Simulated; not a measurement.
# La2O3 (P-3m1): the host for defect calculations

Aim: the runs on the perfect crystal La2O3 (P-3m1) that a defect calculation needs first.

Method: plane-wave PAW DFT, PBEsol; relaxation of the host's cell and atoms, in the first sound run; inputs show where later runs differ.

### Step 1. Set-up

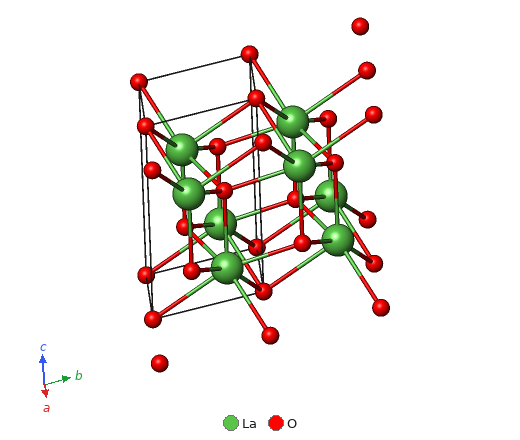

The cell as given, slightly off an axis (lanthanum green, oxygen red). 2×2×1 cells are drawn. Bonds to atoms that aren't drawn are left out. Some periodic images of atoms are drawn too.

### Step 2. Host cell relaxation

Lattice and positions are set free, within the symmetry that the program keeps.

cell/input.yaml

```yaml
crystal:
  lattice:
    - [3.9307779, 0.0, 0.0]
    - [-1.9653889, 3.4041535, 0.0]
    - [0.0, 0.0, 6.1119535]
  atoms:
    - { symbol: La, position: [0.66666667, 0.33333333, 0.75376432] }
    - { symbol: La, position: [0.33333333, 0.66666667, 0.24623568] }
    - { symbol: O, position: [0.66666667, 0.33333333, 0.35410935] }
    - { symbol: O, position: [0.33333333, 0.66666667, 0.64589065] }
    - { symbol: O, position: [0.0, 0.0, 0.0] }
basis:
  ecutwfc: 420
  xc_grid: 2
hamiltonian:
  xc: pbesol
kpoints:
  mp_grid: { grid: [8, 8, 5] }
scf:
  occupations: { method: fixed }
  max_iter: 100
relax:
  f_tol: 0.005
  max_steps: 60
  cell: {}
output:
  forces: true
  stress: true
checkpoint:
  write: "../cell.run"
  compress: false
  write_wavefunctions: false
  write_every: 100000
```

The run is started by

```sh
> dft run input.yaml --threads 2 --pin off --max-ram 3768MiB --backend cpu --events-out ev --progress --plain --runs-dir out
```

Numbers of over 12 decimals in the logs are rounded to 6 here.

Output:

```text
[... repeated set-up lines and file paths are left out, and long positions are rounded to six places ...]
Engine: dft, aarch64-unknown-linux-gnu
Pseudopotentials: kind: paw
Pseudopotential: La, paw, valence charge 11, recommended cutoff 420 eV (normal), La.paw
Pseudopotential: O, paw, valence charge 6, recommended cutoff 420 eV (normal), O.paw
Functional definition: PBEsol
  exchange = pbesol_x
  correlation = pbesol_c
Crystal: 5 atoms, lattice volume = 81.784 Å³
Basis set: ecut = 420 eV, 1641 PW (Γ), exchange–correlation on 54×54×90 points (8 copies of the dense FFT grid, shifted against one another)
Bands: 25, of which v1, the nominal top of the filled ones, is band 20 counted from 1 (19 counted from 0)
Symmetry: 12 space group operations
Space group: P-3m1 (ITA 164), of the structure as read, at distance tolerance 4.3e-5 Å
k-points: 40 of 320
Non-local potential: La, projectors of the file, l = 0: 3, l = 1: 2, l = 2: 2, l = 3: 3
Non-local potential: O, projectors of the file, l = 0: 2, l = 1: 2, l = 2: 1
PAW form: soft (Blöchl's): semilocal exchange-correlation on the pseudo side does not see the compensation charge
PAW frozen core: La, regenerated for the run's functional, and the local potential with it (the file was generated under x = pbe(κ = 0.804, μ = 0.219515), c = pbe(β = 0.066725))
PAW frozen core: O, regenerated for the run's functional, and the local potential with it (the file was generated under x = pbe(κ = 0.804, μ = 0.219515), c = pbe(β = 0.066725))
PAW one-centre angular grid: La, 590 points (default); XC on 64 Gauss nodes
PAW one-centre angular grid: O, 110 points (default); XC on 64 Gauss nodes
Initial density: superposition of atomic densities (neutral atoms: chi_scale 0, normalization atom), corrected by the library's trained network
Initial wavefunctions: pseudopotential atomic-orbital guess
Functional: x = pbesol(κ = 0.804, μ = 0.123457), c = pbesol(β = 0.046)
SCF iter   1: F=—  HF=-14014.743437 eV  |F-HF|=—  |Δ(HF+E_count)|=         —  Δρ=1.54e-2  dr2=1.76e-1  ethr=1.77e-3  ⟨swp⟩=4.9  Hψ=4189  notcnv=0  defer=99
preconditioner: auto → Resta (q_TF=auto, 2.422 Å⁻¹)  ε∞=5.0  [insulator: Δε(μ)=3.644 eV  Ē_g=12.342 eV  n_scr=22 (ndim 8)  ℏωp=24.6 eV  f_vac=0.023  ε∞_Penn≈5.0]
SCF iter   2: F=—  HF=-14014.711509 eV  |F-HF|=—  |Δ(HF+E_count)|=   3.19e-2  Δρ=5.88e-3  dr2=2.15e-2  ethr=4.39e-4  ⟨swp⟩=3.1  Hψ=2235  notcnv=0  defer=105
SCF iter   3: F=—  HF=-14014.707208 eV  |F-HF|=—  |Δ(HF+E_count)|=   4.30e-3  Δρ=1.32e-3  dr2=1.25e-3  ethr=5.38e-5  ⟨swp⟩=3.0  Hψ=1565  notcnv=0  defer=76
automatic band count: iteration 3 solves 24 bands in place of 25: the levels show a gap, and the empty bands left out lie too high to hold charge; the band table lists the bands solved (type scf.n_extra_bands for more)
SCF iter   4: F=—  HF=-14014.707590 eV  |F-HF|=—  |Δ(HF+E_count)|=   3.82e-4  Δρ=1.00e-3  dr2=7.88e-4  ethr=3.13e-6  ⟨swp⟩=3.0  Hψ=1918  notcnv=0  defer=76
SCF iter   5: F=—  HF=-14014.707462 eV  |F-HF|=—  |Δ(HF+E_count)|=   1.28e-4  Δρ=1.62e-4  dr2=2.12e-5  ethr=1.97e-6  ⟨swp⟩=2.0  Hψ=1333  notcnv=0  defer=70
SCF iter   6: F=—  HF=-14014.707483 eV  |F-HF|=—  |Δ(HF+E_count)|=   2.09e-5  Δρ=4.88e-5  dr2=2.23e-6  ethr=5.30e-8  ⟨swp⟩=2.8  Hψ=1825  notcnv=0  defer=77
SCF iter   7: F=—  HF=-14014.707484 eV  |F-HF|=—  |Δ(HF+E_count)|=   5.72e-7  Δρ=1.56e-5  dr2=2.70e-7  ethr=5.57e-9  ⟨swp⟩=2.8  Hψ=1691  notcnv=0  defer=77
SCF iter   8: F=-14014.707484 eV  HF=-14014.707484 eV  |F-HF|=1.48e-8  |Δ(HF+E_count)|=   3.61e-7  Δρ=3.59e-6  dr2=1.83e-8  ethr=2.50e-10  ⟨swp⟩=4.5  Hψ=3564  notcnv=0
SCF 1 converged in 8 iterations: F = -14014.707484 eV  dr2 = 1.83e-8
  greatest PAW one-centre occupation: 0.973 electrons in one spin orbital (limit 2), on the La atom at site 1 (counted from 0), in its partial waves of l = 0
relax step   1: F+E_penalty+E_count = -14014.70748409 eV  Δ(F+E_penalty+E_count) = +0.000e0 eV  max|allowed force component| = 9.318e-2 eV/Å  Δτ_max = 0.0000 Å  P = -3.015 GPa  Ω = 81.784 Å³  (8 SCF iters, dr2 threshold 1.00e-7 eV, accepted)
[... the SCF cycles and remarks between the steps are left out from here to the last step ...]
relax step   2: F+E_penalty+E_count = -14014.68091774 eV  Δ(F+E_penalty+E_count) = +2.657e-2 eV  max|allowed force component| = 3.023e-1 eV/Å  Δτ_max = 0.0345 Å  P = +5.390 GPa  Ω = 76.664 Å³  energy of the carried Pulay correction = +1.544e-2 eV  (8 SCF iters, dr2 threshold 5.00e-7 eV, rejected (line search))
relax step   3: F+E_penalty+E_count = -14014.72997250 eV  Δ(F+E_penalty+E_count) = -2.249e-2 eV  max|allowed force component| = 2.400e-2 eV/Å  Δτ_max = 0.0046 Å  P = -0.162 GPa  Ω = 80.006 Å³  energy of the carried Pulay correction = +5.251e-3 eV  (10 SCF iters, accepted)
relax step   4: F+E_penalty+E_count = -14014.73040483 eV  Δ(F+E_penalty+E_count) = -4.323e-4 eV  max|allowed force component| = 1.233e-2 eV/Å  Δτ_max = 0.0011 Å  P = +0.007 GPa  Ω = 79.895 Å³  energy of the carried Pulay correction = +5.583e-3 eV  (4 SCF iters, dr2 threshold 1.59e-7 eV, accepted)
relax step   5: F+E_penalty+E_count = -14014.73045140 eV  Δ(F+E_penalty+E_count) = -4.657e-5 eV  max|allowed force component| = 8.058e-4 eV/Å  Δτ_max = 0.0014 Å  P = +0.004 GPa  Ω = 79.895 Å³  energy of the carried Pulay correction = +5.585e-3 eV  (6 SCF iters, dr2 threshold 1.96e-8 eV, accepted)
relax step   6: F+E_penalty+E_count = -14014.72558798 eV  Δ(F+E_penalty+E_count) = +4.863e-3 eV  max|allowed force component| = 9.327e-4 eV/Å  Δτ_max = 0.0000 Å  P = -0.110 GPa  Ω = 79.895 Å³  stress off target by 1.42e-1 GPa  SCF on the basis re-selected at this cell (its energy is not comparable with the rows above)  (7 SCF iters)
relax step   7: F+E_penalty+E_count = -14014.72585148 eV  Δ(F+E_penalty+E_count) = -2.635e-4 eV  max|allowed force component| = 1.495e-3 eV/Å  Δτ_max = 0.0004 Å  P = +0.001 GPa  Ω = 79.817 Å³  energy of the carried Pulay correction = +2.294e-4 eV  (5 SCF iters, dr2 threshold 5.05e-8 eV, accepted)
iter 1 solved again at ethr=2.75e-9 eV; its pass at ethr=3.10e-3 eV (dr2=1.10e-6 eV) is discarded
SCF iter   1: F=—  HF=-14014.725596 eV  |F-HF|=—  |Δ(HF+E_count)|=         —  Δρ=8.03e-6  dr2=1.88e-8  ethr=2.75e-9  ⟨swp⟩=4.2  Hψ=7956  notcnv=0  defer=116
SCF iter   2: F=—  HF=-14014.725605 eV  |F-HF|=—  |Δ(HF+E_count)|=   9.58e-6  Δρ=4.36e-6  dr2=4.05e-9  ethr=4.70e-11  ⟨swp⟩=2.1  Hψ=1763  notcnv=0  defer=116
SCF iter   3: F=—  HF=-14014.725605 eV  |F-HF|=—  |Δ(HF+E_count)|=   3.97e-9  Δρ=1.85e-6  dr2=2.08e-9  ethr=1.01e-11  ⟨swp⟩=2.0  Hψ=1489  notcnv=0  defer=116
SCF iter   4: F=—  HF=-14014.725605 eV  |F-HF|=—  |Δ(HF+E_count)|=   1.09e-9  Δρ=3.98e-7  dr2=1.98e-10  ethr=5.20e-12  ⟨swp⟩=2.0  Hψ=1320  notcnv=0  defer=116
SCF iter   5: F=-14014.725605 eV  HF=-14014.725605 eV  |F-HF|=5.46e-12  |Δ(HF+E_count)|=  1.93e-10  Δρ=1.85e-7  dr2=3.71e-11  ethr=1.00e-12  ⟨swp⟩=4.5  Hψ=3607  notcnv=0
SCF 8 converged in 5 iterations: F = -14014.725605 eV  dr2 = 3.71e-11
relax step   8: F+E_penalty+E_count = -14014.72560523 eV  Δ(F+E_penalty+E_count) = +2.462e-4 eV  max|allowed force component| = 1.514e-3 eV/Å  Δτ_max = 0.0000 Å  P = -0.001 GPa  Ω = 79.817 Å³  stress off target by 1.45e-2 GPa  SCF on the basis re-selected at this cell (its energy is not comparable with the rows above)  (5 SCF iters)
basis re-selected at this cell: Δ(F+E_penalty+E_count) = +2.462e-4 eV, ΔP = -0.003 GPa vs the last step (what re-selecting the basis moved, of the pressure what is left beyond the Pulay correction that the steps carried, after the strain that the cell walked [...]
SCF converged after 5 iterations
Free energy (F): -14014.725605 eV
Harris-Foulkes:  -14014.725605 eV  (|F-HF|=5.46e-12)
Internal energy: -14014.725605 eV  (E = F + TS)
E sigma→0 (E₀):  -14014.725605 eV
Fermi energy:    9.862457 eV
--- Per-component energies (eV) ---
  E_band       = 1.823486
  E_kinetic    = 912.153429
  E_local      = -1500.755610  (includes V_loc(G=0)·N_el)
  E_nonlocal   = 340.815652
  E_hartree    = 533.717187
  E_xc         = -498.666217
  E_vxc        = -579.408231  (∫ρ·V_xc dr)
  E_paw        = -11115.466939  (= ΣΔE_a)
  E_vpaw       = -238.423282  (= ΣTr[D̂ρ^β])
  E_aug_tail   = 0.007244  (compensation charges beyond the density's cutoff)
  E_ewald      = -2686.975235
  E_core_change = 0.444883  (= ΣΔE_core)
  E_smearing   = -0.000000  (= −TS)
  E_closure    = 0.000000  (closes the sum)
  Σ components = -14014.725605   (vs F -14014.725605, Δ=0.00e0)
--- Forces (eV/Å), atoms counted from 1 ---
  atom   1  La     0.00000000     0.00000000     0.00151363
  atom   2  La    -0.00000000     0.00000000    -0.00151363
  atom   3  O     -0.00000000     0.00000000    -0.00057424
  atom   4  O      0.00000000     0.00000000     0.00057424
  atom   5  O      0.00000000     0.00000000     0.00000000
  max |Σ_I F_I| component: 3.70e-17 eV/Å
--- Stress (GPa, compression-positive) ---
        0.005417      -0.000000      -0.000000
       -0.000000       0.005417      -0.000000
       -0.000000      -0.000000      -0.014459
  P = ⅓ Tr σ = -0.0012 GPa (-0.012 kbar)
--- Relaxed structure (6 steps of the walk, 5 accepted, 2 SCFs on fresh bases) ---
  F+E_penalty+E_count = -14014.72560523 eV   max|allowed force component| = 1.514e-3 eV/Å   (the final SCF, on the basis selected at the relaxed cell)
  cell:  # Å, volume = 79.8173 Å³
    - [3.905859, -2.868450683182108e-8, 0]
    - [-1.952929, 3.382573, 0]
    - [0, 0, 6.041340976884]
  atoms:
    - { symbol: La, position: [0.666667, 0.333333, 0.754602] }
    - { symbol: La, position: [0.333333, 0.666667, 0.245398] }
    - { symbol: O, position: [0.666667, 0.333333, 0.354029] }
    - { symbol: O, position: [0.333333, 0.666667, 0.645971] }
    - { symbol: O, position: [0, 0, 0.0] }
```

The job ended after 37 s (2 threads of Arm Neoverse N1, shared host; peak memory 0.4 GiB; 72 s of CPU time).

Step by step:

```csv
step,energy less that of the first step (eV),largest force component (eV/Å),pressure (GPa),volume (Å³)
1,0.0000,0.0932,-3.01,81.78
2,0.0266,0.3023,5.39,76.66
3,-0.0225,0.0240,-0.16,80.01
4,-0.0229,0.0123,0.01,79.90
5,-0.0230,0.0008,0.00,79.89
6,-0.0181,0.0009,-0.11,79.89
7,-0.0184,0.0015,0.00,79.82
8*,-0.0181,0.0015,0.00,79.82
```

Relaxation steps marked * repeat the geometry before them on a plane-wave basis chosen anew for their cell, so energy and pressure can jump there. The log counts 2 steps on a newly chosen plane-wave basis, not all of them marked here; energy and pressure can jump at such steps. Relaxation step 2 was tried and not accepted.

The run keeps the 12 symmetry operations that it works with, so distortions that break them were not tested.

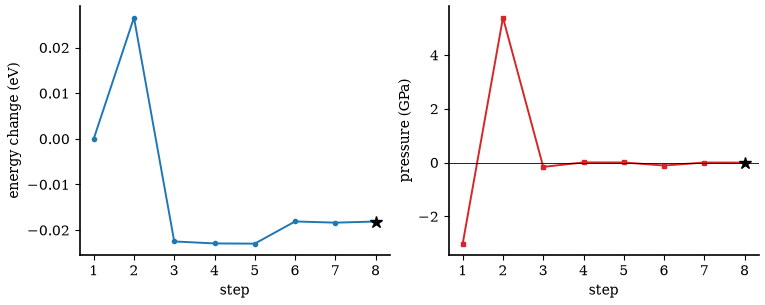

Energy and pressure along the relaxation. Stars mark steps on a basis chosen anew.

```csv
"conventional cell, symmetrised",before,after,change
a (Å),3.931,3.906,-0.6 %
b (Å),3.931,3.906,-0.6 %
c (Å),6.112,6.041,-1.2 %
volume (Å³/atom),16.36,15.96,-2.4 %
```

The relaxed structure:

```xyz
5
Lattice="3.9059 0.0000 0.0000 -1.9529 3.3826 0.0000 0.0000 0.0000 6.0413" Properties=species:S:1:pos:R:3 pbc="T T T"
La    1.9529    1.1275    4.5588
La    0.0000    2.2550    1.4825
O     1.9529    1.1275    2.1388
O     0.0000    2.2550    3.9025
O     0.0000    0.0000    0.0000
```

This step gave:

```yaml
pressure: -0.001209 GPa
```

The relaxation ends with a largest force component of 0.0015 eV/Å and a pressure of 0.00 GPa.

### Step 3. Dielectric tensors of the host

The response to a uniform electric field gives the electronic dielectric tensor.

This step: plane-wave PAW DFPT, PBEsol; dielectric tensors, Born charges and zone-centre modes of the host.

eps/input.yaml

```yaml
crystal:
  lattice:
    - [3.9058585936, -2.87e-08, 0.0]
    - [-1.952929272, 3.38257278, 0.0]
    - [0.0, 0.0, 6.0413409769]
  atoms:
    - { symbol: La, position: [0.6666666667, 0.3333333333, 0.7546024292] }
    - { symbol: La, position: [0.3333333333, 0.6666666667, 0.2453975708] }
    - { symbol: O, position: [0.6666666667, 0.3333333333, 0.3540286788] }
    - { symbol: O, position: [0.3333333333, 0.6666666667, 0.6459713212] }
    - { symbol: O, position: [0.0, 0.0, 0.0] }
basis:
  ecutwfc: 420
hamiltonian:
  xc: pbesol
kpoints:
  mp_grid: { grid: [7, 7, 4] }
scf:
  occupations: { method: fixed }
  max_iter: 100
phonons:
  method: dfpt
  dielectric: true
  rigid_motions: translations
```

Output:

```text
[...]
Crystal: 5 atoms, lattice volume = 79.817 Å³
Basis set: ecut = 420 eV, 1533 PW (Γ), exchange–correlation on 54×54×90 points (8 copies of the dense FFT grid, shifted against one another)
Bands: 25, of which v1, the nominal top of the filled ones, is band 20 counted from 1 (19 counted from 0)
Symmetry: 12 space group operations
k-points: 60 of 196 (irreducible under 2 space group operations, time reversal used)
[...]
SCF iter   1: F=—  HF=-14014.760740 eV  |F-HF|=—  |Δ(HF+E_count)|=         —  Δρ=1.54e-2  dr2=1.72e-1  ethr=1.77e-3  ⟨swp⟩=4.7  Hψ=6235  notcnv=0  defer=152
[...]
SCF iter  10: F=-14014.725529 eV  HF=-14014.725529 eV  |F-HF|=7.28e-12  |Δ(HF+E_count)|=  1.86e-10  Δρ=8.83e-8  dr2=7.62e-12  ethr=1.00e-12  ⟨swp⟩=16.8  Hψ=10418  notcnv=0
SCF 1 converged in 10 iterations: F = -14014.725529 eV  dr2 = 7.62e-12
[...]
NSCF: frozen V_eff on 6 k-points
DFPT response loops at Γ: preconditioner auto → Resta (q_TF=auto, 2.432 Å⁻¹)  ε∞=3.9 (no band partly filled); β = 1.00, the filter's whole step (`scf.mixing.beta` (0.50) is not read by the response loops at its default; [...]
── the response to a field inside a basis, on 8×8×4 k-points: an SCF that follows is theirs, and a resumed run solves both again ──
Bands: 21, of which v1, the nominal top of the filled ones, is band 20 counted from 1 (19 counted from 0)
k-points: 72 of 256 (irreducible under 4 space group operations)
[...]
Eigensolver: Dense (72 Hₖ)
SCF iter   1: F=—  HF=-14014.720200 eV  |F-HF|=—  |Δ(HF+E_count)|=         —  Δρ=3.91e-4  dr2=2.53e-5  ethr=1.00e-1
[...]
SCF iter   4: F=-14014.720200 eV  HF=-14014.720200 eV  |F-HF|=6.04e-8  |Δ(HF+E_count)|=   3.18e-7  Δρ=1.04e-5  dr2=7.46e-8  ethr=2.92e-9
SCF 1 converged in 4 iterations: F = -14014.720200 eV  dr2 = 7.46e-8
[...]
SCF converged after 10 iterations
Free energy (F): -14014.725529 eV
[...]
Internal energy: -14014.725529 eV  (E = F + TS)
E sigma→0 (E₀):  -14014.725529 eV
Fermi energy:    9.863194 eV
[...]
--- Band table (eV; the first three rows and the last of 60) ---
[...]
[... further k-points left out ...]
--- Phonons (Γ-DFPT): 6 representative perturbations + reference, on 60 of 196 k-points (Σ response iterations 23) ---
  k mesh reduced under 2 symmetry operations, with k and −k counted as one. Each operation leaves every solved perturbation unchanged. A smaller set is not considered because the run solves the response to a homogeneous field
  ASR residual: 3.455e-5 → 0.000e0 eV/Å²; symmetrization residual: 1.921e-6 eV/Å²
  ASR residual per site (eV/Å²): 3.46e-5 3.46e-5 3.25e-5 3.25e-5 2.47e-5
  Γ frequencies (cm⁻¹): 0.00 0.00 0.00 103.56 103.56 187.48 187.48 191.62 193.44 361.81 361.81 389.58 395.57 395.57 437.69
  ε∞ (high-frequency dielectric tensor):
        4.911076     0.000000    -0.000000
        0.000000     4.911076    -0.000000
       -0.000000    -0.000000     4.840260
  ε⁰ (static dielectric tensor: ions relaxed, cell fixed):
       26.371785     0.000000    -0.000000
        0.000000    26.371785    -0.000000
       -0.000000    -0.000000    27.126216
  ε⁰ − ε∞ (ionic part):
       21.460709     0.000000    -0.000000
        0.000000    21.460709    -0.000000
       -0.000000    -0.000000    22.285955
  softest optical mode at Γ: 103.56 cm⁻¹; the repairs (sum rule, projections) moved no ω² at Γ by more than (1.02 cm⁻¹)²
  Born effective charges Z* (e; rows j = field, columns β = displacement):
    site 0:
         4.22214    0.00000   -0.00000
         0.00000    4.22214   -0.00000
        -0.00000   -0.00000    3.85621
    site 1:
         4.22214    0.00000   -0.00000
         0.00000    4.22214   -0.00000
        -0.00000   -0.00000    3.85621
    site 2:
        -2.85983   -0.00000    0.00000
        -0.00000   -2.85983    0.00000
         0.00000    0.00000   -2.56416
    site 3:
        -2.85983   -0.00000    0.00000
        -0.00000   -2.85983    0.00000
         0.00000    0.00000   -2.56416
    site 4:
        -2.72462   -0.00000    0.00000
        -0.00000   -2.72462    0.00000
         0.00000    0.00000   -2.58410
  Z* charge neutrality: 2.706e-3 e pre-enforcement
  solved inside a basis spanned on kpoints, on 8×8×4 k-points, its susceptibility summed on 12×12×6: ε∞ is read to err by 1.4e-2, Z* by 1.4e-2 e (field_mesh: kpoints solves on kpoints); Z* is corrected for what the basis lacks
  optical modes at Γ without the LO–TO term, one row a degenerate level:
      ω (cm⁻¹)  modes    IR ((D/Å)²/amu)
        103.56      2             0.0000
        187.48      2            47.6591
        191.62      1             0.0000
        193.44      1            30.6438
        361.81      2            32.7687
        389.58      1             0.0000
        395.57      2             0.0000
        437.69      1             2.8872
  optical modes at Γ + LO–TO along q̂ = [1.0000, 0.0000, 0.0000]:
      ω (cm⁻¹)  modes    IR ((D/Å)²/amu)
        103.56      2             0.0000
        187.48      1            23.8295
        191.62      1             0.0000
        193.44      1            30.6438
        285.36      1             1.8957
        361.81      1            16.3844
        389.58      1             0.0000
        395.57      2             0.0000
[...]
optical modes at Γ + LO–TO along q̂ = [0.0000, 1.0000, 0.0000]:
      ω (cm⁻¹)  modes    IR ((D/Å)²/amu)
[...]
389.58      1             0.0000
        395.57      2             0.0000
        437.69      1             2.8872
        550.85      1            38.3182
  optical modes at Γ + LO–TO along q̂ = [0.0000, 0.0000, 1.0000]:
      ω (cm⁻¹)  modes    IR ((D/Å)²/amu)
        103.56      2             0.0000
        187.48      2            47.6591
        191.62      1             0.0000
        361.81      2            32.7687
        389.58      1             0.0000
        393.85      1             7.4820
        395.57      2             0.0000
        508.90      1            26.0490
```

The job ended after 4.5 min (2 threads; peak memory 0.9 GiB; 8.8 min of CPU time).

In the SCF lines HF is the Harris–Foulkes energy and dr2 the Hartree energy of the density residual, in eV; the loop may stop once dr2 is under the threshold and the program's other checks hold. Hψ counts applications of the Hamiltonian.

Electronic dielectric tensor:

```
4.91 0.00 0.00
0.00 4.91 0.00
0.00 0.00 4.84
```

Static dielectric tensor:

```
26.37  0.00  0.00
 0.00 26.37  0.00
 0.00  0.00 27.13
```

The principal values of the electronic dielectric tensor are 4.84, 4.91 and 4.91. The principal values of the static dielectric tensor are 26.37, 26.37 and 27.13.

(Continued in part 2 of 2.)

[Logs are printed without paths, hosts, clocks, repeated set-up lines and the standing remarks that a program may print on its own settings, such as how far it seeks lower states.]

[Hosts, paths, dates, database ids (printed as entryN), source tags and the programs' standing remarks are cut or masked in the printed files.]

[Runs of the host that timed out are not shown.]

[For some hosts the program warned that the k-mesh of the response run may be too coarse for force constants and the static dielectric constant; such warnings are not always shown.]
